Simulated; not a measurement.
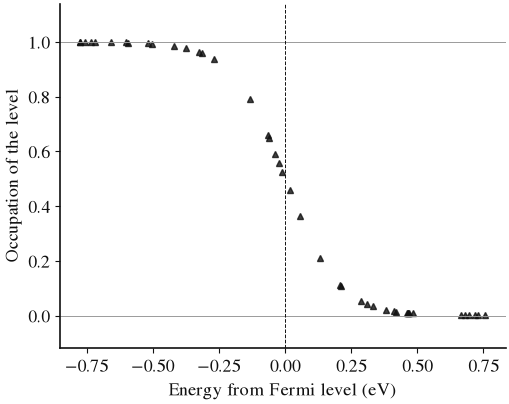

Occupations of the one-electron levels of the k mesh against their energy, from a run on TlAu₃, space group I4/mmm, 4 atoms in the cell, with the program.

### Name the smearing function and its width.

Fermi-Dirac smearing with a width of 0.1 eV. The occupations stay between 0 and 1 and have long exponential tails; the slope at the Fermi level is 1/(4 × width).

The run behind this (4 atoms in its input) took 34 s of wall time on one thread of Arm Neoverse V1. The host was shared, so the time is rough. The program was a development build.
